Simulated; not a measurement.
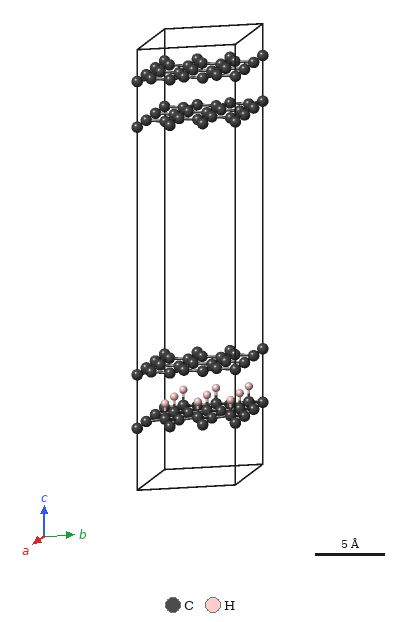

**Figure 1.** The structure as given in the input (ball-and-stick view of the 3 × 3 repeat of the cell, with the vacuum cut short, seen slightly off an axis). An atom can appear more than once, as a periodic image.

## C8H: single-point calculation (part 1 of 3)

The run: single-point calculation of C8H (slab, 9 atoms in the cell). Method and program: DFT, PBE, dispersion d3bj, plane waves, PAW, no spin polarisation.

The structure derives from a Materials Project entry.

## Log
```
Engine: dft, x86_64-unknown-linux-gnu
Pseudopotentials: kind: paw
Pseudopotential: C, paw, valence charge 4, recommended cutoff 420 eV (normal), C.paw
Pseudopotential: H, paw, valence charge 1, recommended cutoff 420 eV (normal), H.paw
Functional definition: PBE
  parameter kappa = 0.804
  parameter beta = 0.06672455060314922
  exchange = pbe_x(kappa = kappa, mu = beta*pi^2/3)
  correlation = pbe_c(beta = beta)
Crystal: 9 atoms, lattice volume = 243.837 Å³
Basis set: ecut = 420 eV, 4589 PW (Γ), exchange–correlation on 36×36×640 points (8 copies of the dense FFT grid, shifted against one another)
Bands: 26, of which v1, the nominal top of the filled ones, is band 17 counted from 1 (16 counted from 0)
Symmetry: 6 space group operations
Space group: P3m1 (ITA 156), of the structure as read, at distance tolerance 6.2e-5 Å
k-points: 19 of 144 (time reversal used)
Non-local potential: C, projectors of the file, l = 0: 2, l = 1: 2, l = 2: 1
Non-local potential: H, projectors of the file, l = 0: 2, l = 1: 1
PAW form: soft (Blöchl's): semilocal exchange-correlation on the pseudo side does not see the compensation charge
PAW one-centre angular grid: C, 110 points (default); XC on 64 Gauss nodes
PAW one-centre angular grid: H, 110 points (default); XC on 64 Gauss nodes
Initial density: superposition of atomic densities (neutral atoms: chi_scale 0, normalization atom), corrected by the library's trained network
Initial wavefunctions: pseudopotential atomic-orbital guess
Functional: x = pbe(κ = 0.804, μ = 0.2195149727645171), c = pbe(β = 0.06672455060314922)
```

The run behind this (9 atoms in its input) needed 41 s of wall time on 2 threads of Intel Xeon 6975P-C (Granite Rapids), with a peak memory of 0.59 GiB. Command: `dft run input.yaml --threads 2 --pin off --max-ram 5120MiB --backend cpu --events-out ev --progress --plain --runs-dir out`. The host was shared, so the time is rough. The program was a development build.
